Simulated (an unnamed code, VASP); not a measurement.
## BN: VASP beside the unnamed code

One calculation is typed for both programs; each brings its own data sets and cutoff. How far apart do they land?

Main program and level: unnamed code; plane waves, with VASP 6.6.1 beside it; zone-centre phonons at LDA and relaxation of cell and atoms at PBEsol with D3(BJ).

### Step 1. The structure

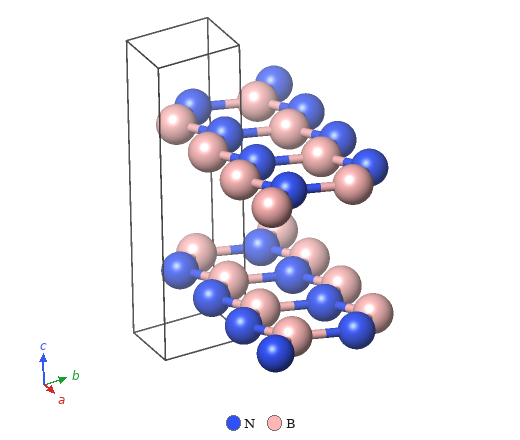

The cell as given, slightly off an axis (nitrogen blue, boron pink). 4×2×1 cells are drawn.

Coordinates:

```cif
data_structure
_symmetry_space_group_name_H-M 'P 1'
_symmetry_Int_Tables_number 1
_cell_length_a 2.4907
_cell_length_b 2.4907
_cell_length_c 6.4611
_cell_angle_alpha 90.000
_cell_angle_beta 90.000
_cell_angle_gamma 120.000
_cell_volume 34.71
loop_
_atom_site_label
_atom_site_type_symbol
_atom_site_fract_x
_atom_site_fract_y
_atom_site_fract_z
_atom_site_occupancy
N1 N 0.66667 0.33333 0.25000 1
N2 N 0.33333 0.66667 0.75000 1
B3 B 0.66667 0.33333 0.75000 1
B4 B 0.33333 0.66667 0.25000 1
```

### Step 2. VASP: zone-centre phonons, LDA

Second derivatives magnify differences that forces hide, and they need a tight electronic threshold.

Lines of VASP's logs that name or quote its potential files are left out.

INCAR reads:

```
SYSTEM = BN
PREC = Accurate
ENCUT = 520
EDIFF = 1E-08
NELM = 100
ISMEAR = 0
SIGMA = 0.03
LREAL = .FALSE.
ALGO = Normal
GGA = CA
NBANDS = 14
LORBIT = 11
LWAVE = .FALSE.
LCHARG = .FALSE.
KPAR = 8
IBRION = 8
LEPSILON = .TRUE.
LPEAD = .TRUE.
ISIF = 2
```

POSCAR reads:

```
BN
1.0
    2.4906736249      0.0000000000      0.0000000000
   -1.2453368124      2.1569866317      0.0000000000
    0.0000000000      0.0000000000      6.4610626087
N B
2 2
Direct
    0.6666666667      0.3333333333      0.2500000000
    0.3333333333      0.6666666667      0.7500000000
    0.6666666667      0.3333333333      0.7500000000
    0.3333333333      0.6666666667      0.2500000000
```

KPOINTS reads:

```
Automatic mesh
0
Gamma
14 14 6
0 0 0
```

PAW data sets: N and B (LDA family, release 64).

Run with:

```sh
$ mpirun -np 8 vasp_std
```

Numbers of over 12 decimals in the logs are rounded to 6 here.

What it wrote:

```text
[banner, memory and clock lines left out]
running    8 mpi-ranks, on    1 nodes
 distrk:  each k-point on    1 cores,    8 groups
 distr:  one band on    1 cores,    1 groups

 POSCAR found type information on POSCAR N B
 POSCAR found :  2 types and       4 ions
|                                                                             |
|           W    W    AA    RRRRR   N    N  II  N    N   GGGG   !!!           |
|           W    W   A  A   R    R  NN   N  II  NN   N  G    G  !!!           |
|           W    W  A    A  R    R  N N  N  II  N N  N  G       !!!           |
|           W WW W  AAAAAA  RRRRR   N  N N  II  N  N N  G  GGG   !            |
|           WW  WW  A    A  R   R   N   NN  II  N   NN  G    G                |
|           W    W  A    A  R    R  N    N  II  N    N   GGGG   !!!           |
|                                                                             |
|     For optimal performance we recommend to set                             |
|       NCORE = 2 up to number-of-cores-per-socket                            |
|     NCORE specifies how many cores store one orbital (NPAR=cpu/NCORE).      |
|     This setting can greatly improve the performance of VASP for DFT.       |
|     The default, NCORE=1 might be grossly inefficient on modern             |
|     multi-core architectures or massively parallel machines. Do your        |
|     Unfortunately you need to use the default for GW and RPA                |
|     calculations (for HF NCORE is supported but not extensively tested      |
|     yet).                                                                   |
|                                                                             |

 LDA part: xc-table for (Slater(with rela. corr.)+CA(PZ))
 , standard interpolation
 POSCAR, INCAR and KPOINTS ok, starting setup
 FFT: planning ... GRIDC
 FFT: planning ... GRID_SOFT
 FFT: planning ... GRID
 WAVECAR not read
 entering main loop
       N       E                     dE             d eps       ncg     rms          rms(c)
DAV:   1     0.479105585323E+02    0.47911E+02   -0.81674E+03  2696   0.106E+03
DAV:   2    -0.393692488268E+02   -0.87280E+02   -0.79121E+02  3794   0.229E+02
DAV:   3    -0.426014607808E+02   -0.32322E+01   -0.32128E+01  3558   0.438E+01
DAV:   4    -0.426230191551E+02   -0.21558E-01   -0.21553E-01  3144   0.404E+00
DAV:   5    -0.426232542359E+02   -0.23508E-03   -0.23506E-03  3534   0.404E-01    0.111E+01
DAV:   6    -0.390678448006E+02    0.35554E+01   -0.70234E+00  3090   0.207E+01    0.488E+00
DAV:   7    -0.387012738388E+02    0.36657E+00   -0.46688E-01  3426   0.525E+00    0.298E+00
DAV:   8    -0.385851557155E+02    0.11612E+00   -0.30456E-01  3204   0.389E+00    0.428E-01
DAV:   9    -0.385806782240E+02    0.44775E-02   -0.15132E-02  3114   0.980E-01    0.182E-01
DAV:  10    -0.385806440452E+02    0.34179E-04   -0.58305E-04  3264   0.208E-01    0.243E-02
DAV:  11    -0.385806574426E+02   -0.13397E-04   -0.24133E-05  3204   0.435E-02    0.172E-02
DAV:  12    -0.385806569867E+02    0.45596E-06   -0.59935E-06  3120   0.188E-02    0.122E-03
DAV:  13    -0.385806569642E+02    0.22452E-07   -0.32616E-07  3366   0.406E-03    0.337E-04
DAV:  14    -0.385806569688E+02   -0.45816E-08   -0.34478E-09  2310   0.506E-04
   1 F= -.38580657E+02 E0= -.38580657E+02  d E =-.665013E-15
 Linear response reoptimize wavefunctions to high precision
DAV:   1    -0.385806569687E+02    0.62528E-10   -0.18431E-10  2220   0.121E-04
 Linear response to external field (no local field effect), progress :
  Direction:   1
       N       E                     dE             d eps       ncg     rms          rms(c)
RMM:   1    -0.425736235988E+00   -0.42574E+00   -0.19465E+00  2283   0.299E+00
RMM:   2    -0.435748427361E+00   -0.10012E-01   -0.31303E-03  2257   0.275E-01
RMM:   3    -0.435776079089E+00   -0.27652E-04   -0.35851E-05  2304   0.242E-02
RMM:   4    -0.435776484193E+00   -0.40510E-06   -0.47246E-07  2286   0.276E-03
RMM:   5    -0.435776489793E+00   -0.55999E-08   -0.62567E-08  1589   0.389E-04
 change of polarisation eV/A/(eV/A) component  1 :     0.872     0.231    -0.031
 dielectric tensor                  component  1 :     5.544     1.204    -0.164
 Linear response to external field (no local field effect), progress :
  Direction:   2
       N       E                     dE             d eps       ncg     rms          rms(c)
RMM:   1    -0.337259821251E+00   -0.33726E+00   -0.13539E+00  2282   0.286E+00
RMM:   2    -0.345396440511E+00   -0.81366E-02   -0.22385E-03  2234   0.250E-01
RMM:   3    -0.345419317003E+00   -0.22876E-04   -0.29248E-05  2304   0.221E-02
RMM:   4    -0.345419671592E+00   -0.35459E-06   -0.36524E-07  2286   0.254E-03
RMM:   5    -0.345419675949E+00   -0.43573E-08   -0.25343E-08  1513   0.360E-04
[...]
Direction:   3
       N       E                     dE             d eps       ncg     rms          rms(c)
RMM:   1    -0.211990011913E+00   -0.21199E+00   -0.56016E-01  2121   0.237E+00
RMM:   2    -0.215437830158E+00   -0.34478E-02   -0.28284E-03  2304   0.333E-01
RMM:   3    -0.215461934688E+00   -0.24105E-04   -0.25566E-05  2287   0.230E-02
RMM:   4    -0.215462246905E+00   -0.31222E-06   -0.29069E-07  2178   0.250E-03
RMM:   5    -0.215462250392E+00   -0.34873E-08   -0.75554E-09  1489   0.287E-04
[...]
RMM:   3    -0.190862545480E+00    0.24575E-01   -0.21108E-02  5267   0.831E-01    0.338E-01
RMM:   4    -0.191299290849E+00   -0.43675E-03   -0.16297E-02  5802   0.729E-01    0.946E-02
RMM:   5    -0.194150064759E+00   -0.28508E-02   -0.18541E-04  4368   0.104E-01    0.110E-02
RMM:   6    -0.194293026210E+00   -0.14296E-03   -0.51104E-06  4787   0.127E-02    0.392E-03
RMM:   7    -0.194404971686E+00   -0.11195E-03   -0.46557E-07  4862   0.406E-03    0.571E-04
RMM:   8    -0.194405192632E+00   -0.22095E-06   -0.23670E-08  4984   0.742E-04    0.205E-04
RMM:   9    -0.194406840976E+00   -0.16483E-05   -0.33119E-09  4783   0.357E-04    0.235E-05
RMM:  10    -0.194406238894E+00    0.60208E-06    0.22292E-09  3232   0.539E-05    0.933E-06
 change of polarisation eV/A/(eV/A) component  3 :    -0.031    -0.043     0.362
 dielectric tensor                  component  3 :    -0.162    -0.223     2.886
 Linear response DOF=           4
 Linear response progress:
  Degree of freedom:   1/  4
       N       E                     dE             d eps       ncg     rms          rms(c)
RMM:   1    -0.237955504910E+00   -0.23796E+00    0.13980E-01 21347   0.341E+00
RMM:   2    -0.229784141836E+00    0.81714E-02   -0.42226E-03 18384   0.490E-01    0.283E-01
RMM:   3    -0.230535943438E+00   -0.75180E-03   -0.11620E-03 17343   0.226E-01    0.151E-01
RMM:   4    -0.232877321456E+00   -0.23414E-02   -0.10146E-03 16266   0.217E-01    0.252E-02
RMM:   5    -0.232895784523E+00   -0.18463E-04   -0.31656E-05 20034   0.363E-02    0.155E-03
RMM:   6    -0.232899918813E+00   -0.41343E-05   -0.71129E-07 20347   0.297E-03    0.891E-04
RMM:   7    -0.232894960622E+00    0.49582E-05    0.81223E-07 20099   0.716E-04    0.122E-04
RMM:   8    -0.232897315995E+00   -0.23554E-05   -0.27824E-06 19244   0.250E-04    0.221E-05
RMM:   9    -0.232897363163E+00   -0.47168E-07   -0.64855E-07 20918   0.836E-05    0.380E-06
RMM:  10    -0.232897238831E+00    0.12433E-06   -0.55682E-07 20149   0.425E-05    0.104E-06
RMM:  11    -0.232897283495E+00   -0.44665E-07   -0.12714E-07 17604   0.356E-05    0.275E-07
RMM:  12    -0.232897170407E+00    0.11309E-06   -0.27432E-07 13647   0.343E-05    0.830E-08
 first order change of Fermi-energy   0.16615E-04
 force on displaced ion       1 direction 1 : -42.698   0.006   0.000
 Born effective charge ion    1 direction 1 :  -2.705  -0.002   0.000
 Linear response progress:
  Degree of freedom:   2/  4
       N       E                     dE             d eps       ncg     rms          rms(c)
RMM:   1    -0.263402945910E+00   -0.26340E+00    0.15349E-01  6500   0.302E+00
RMM:   2    -0.263743509064E+00   -0.34056E-03   -0.12921E-03  5593   0.256E-01    0.196E-01
RMM:   3    -0.263902861299E+00   -0.15935E-03   -0.15872E-03  5332   0.229E-01    0.868E-02
RMM:   4    -0.264912324658E+00   -0.10095E-02   -0.69376E-04  5508   0.152E-01    0.145E-02
RMM:   5    -0.264936128071E+00   -0.23803E-04   -0.10997E-05  6061   0.245E-02    0.311E-03
RMM:   6    -0.264968303698E+00   -0.32176E-04   -0.14956E-06  6199   0.521E-03    0.107E-03
RMM:   7    -0.264950943637E+00    0.17360E-04   -0.61539E-09  5709   0.206E-03    0.132E-04
RMM:   8    -0.264950766096E+00    0.17754E-06   -0.94581E-09  6531   0.325E-04    0.193E-05
RMM:   9    -0.264951126364E+00   -0.36027E-06    0.92553E-09  6023   0.610E-05    0.967E-06
RMM:  10    -0.264951183560E+00   -0.57196E-07   -0.15953E-09  6618   0.399E-05    0.858E-07
RMM:  11    -0.264951131141E+00    0.52419E-07    0.58315E-09  4965   0.300E-05    0.414E-07
RMM:  12    -0.264951131806E+00   -0.66519E-09   -0.21089E-09  4515   0.294E-05    0.679E-08
 first order change of Fermi-energy   0.25703E-03
 force on displaced ion       1 direction 3 :  -0.000   0.000 -13.960
 Born effective charge ion    1 direction 3 :   0.000  -0.000  -0.821
 Linear response progress:
  Degree of freedom:   3/  4
       N       E                     dE             d eps       ncg     rms          rms(c)
RMM:   1    -0.557958777622E-01   -0.55796E-01   -0.65689E-02 26064   0.159E+00
RMM:   2    -0.422978667175E-01    0.13498E-01   -0.33165E-03 18280   0.332E-01    0.220E-01
RMM:   3    -0.419876888846E-01    0.31018E-03   -0.19542E-03 18297   0.141E-01    0.120E-01
RMM:   4    -0.422687861978E-01   -0.28110E-03   -0.16119E-03 17750   0.145E-01    0.136E-02
RMM:   5    -0.421483595182E-01    0.12043E-03    0.98362E-06 19404   0.176E-02    0.143E-03
RMM:   6    -0.421509989425E-01   -0.26394E-05   -0.65923E-06 19735   0.158E-03    0.713E-04
RMM:   7    -0.421456335120E-01    0.53654E-05   -0.22868E-06 19103   0.948E-04    0.850E-05
RMM:   8    -0.421462532764E-01   -0.61976E-06   -0.53977E-07 20226   0.180E-04    0.358E-05
RMM:   9    -0.421461216494E-01    0.13163E-06    0.35754E-07 20356   0.488E-05    0.655E-06
RMM:  10    -0.421461698602E-01   -0.48211E-07    0.66370E-07 20380   0.257E-05    0.118E-06
RMM:  11    -0.421461835912E-01   -0.13731E-07    0.65261E-07 17244   0.166E-05    0.192E-07
RMM:  12    -0.421461095266E-01    0.74065E-07    0.59780E-07 12332   0.150E-05    0.952E-08
 first order change of Fermi-energy  -0.21872E-04
 force on displaced ion       3 direction 1 : -42.630   0.000   0.000
 Born effective charge ion    3 direction 1 :   2.706   0.000   0.000
 Linear response progress:
  Degree of freedom:   4/  4
       N       E                     dE             d eps       ncg     rms          rms(c)
RMM:   1    -0.473473873768E-01   -0.47347E-01    0.43375E-02  7397   0.129E+00
RMM:   2    -0.476126473419E-01   -0.26526E-03   -0.55088E-04  5676   0.165E-01    0.146E-01
RMM:   3    -0.473533380870E-01    0.25931E-03    0.68018E-05  5576   0.496E-02    0.865E-02
RMM:   4    -0.472791581797E-01    0.74180E-04    0.15532E-04  5718   0.518E-02    0.761E-03
RMM:   5    -0.472354725743E-01    0.43686E-04    0.49936E-05  5996   0.129E-02    0.164E-03
RMM:   6    -0.472312590692E-01    0.42135E-05    0.21074E-06  6292   0.214E-03    0.578E-04
RMM:   7    -0.472295604275E-01    0.16986E-05   -0.97115E-07  6379   0.558E-04    0.162E-04
RMM:   8    -0.472294124475E-01    0.14798E-06    0.87319E-07  6390   0.199E-04    0.340E-05
RMM:   9    -0.472296234738E-01   -0.21103E-06   -0.32197E-08  6443   0.530E-05    0.953E-06
RMM:  10    -0.472296300961E-01   -0.66223E-08    0.25466E-08  6612   0.253E-05    0.197E-06
 first order change of Fermi-energy  -0.36199E-03
 force on displaced ion       3 direction 3 :   0.000  -0.000 -13.743
 Born effective charge ion    3 direction 3 :   0.000   0.000   0.821
 Born effective charges drift removed
 Linear response finished
```

(Continued in part 2 of 3.)

[Lines on the potential files, build, host, timing and source positions are cut from VASP's logs without a mark.]

[Logs are printed without paths, hosts, clocks, repeated set-up lines and the standing remarks that a program may print on its own settings, such as how far it seeks lower states.]

[Hosts, paths, dates, database ids (printed as entryN), source tags and the programs' standing remarks are cut or masked in the printed files.]
